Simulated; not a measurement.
# The band structure of GdTiSi by spin

GdTiSi (space group P4/nmm, No. 129); a = 4.046 Å and c = 7.640 Å. A PBEsol calculation by the program (a plane-wave cutoff of 420 eV and 8 × 8 × 6 k-points). The cell of 6 atoms carries a moment of 13.96 μB. Zero is the Fermi level, the same for both spins.

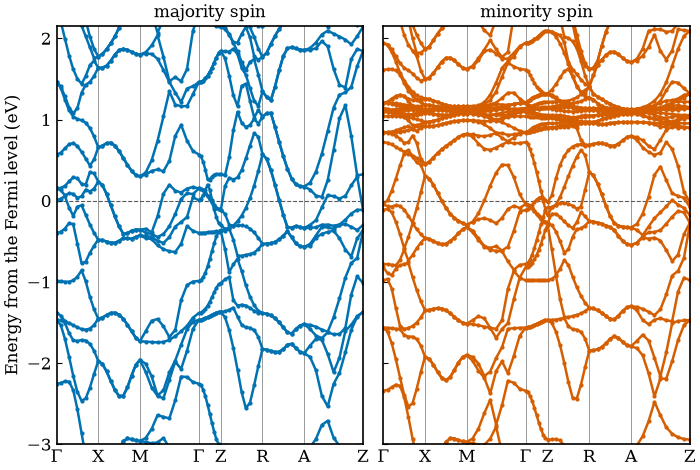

Three majority bands cross the Fermi level. Three minority bands cross the Fermi level. The bands are those of this one magnetic state; whether another order of the moments lies lower isn't tested here.

Run time: 64 s on 4 threads of Arm Neoverse V2, shared host (SCF, bands and DOS, PBEsol, spin-polarised, GdTiSi, 6 atoms, k-mesh 8×8×6, cutoff 420 eV, dense mesh 14×14×8).
